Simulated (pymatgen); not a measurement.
# AgC₆F₅ seen with X-rays and with neutrons

AgC₆F₅, orthorhombic, space group Cmcm (No. 63); a = 9.870 Å, b = 11.400 Å and c = 5.612 Å. Both patterns were computed from this one structure by kinematic theory, for Cu Kα₁ radiation (1.5406 Å) and neutrons of 1.494 Å (nuclear scattering alone). The axis Q = 4π sin θ/λ doesn’t depend on the wavelength, so lines of the same planes stand at the same place.

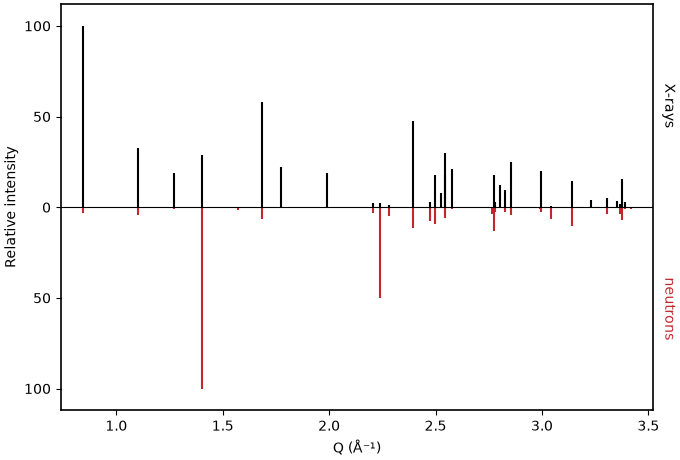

In the range that both cover, (110) (d = 7.462 Å) is the strongest line with X-rays and (111) (d = 4.485 Å) with neutrons. (111) goes from 29 % with X-rays to 100 % with neutrons. (110) goes from 100 % with X-rays to 3 % with neutrons. X-rays scatter from electrons, so Ag with 47 of them outweighs C with 6, and the atoms' scattering falls off towards high Q. Neutrons scatter from nuclei, without such a fall-off, and with scattering lengths that have nothing to do with the number of electrons: 5.9 fm for Ag, 5.7 fm for F and 6.6 fm for C. Both patterns are scaled to their strongest line in the range shown; lines under about 0.5 % are missing.

Wall times of the underlying runs (pymatgen, AgC6F5), all on 1 thread of Arm Neoverse V2, shared host:

| run | wall time |
| --- | --- |
| X-ray powder pattern | 1.3 s |
| neutron powder pattern | 1.4 s |
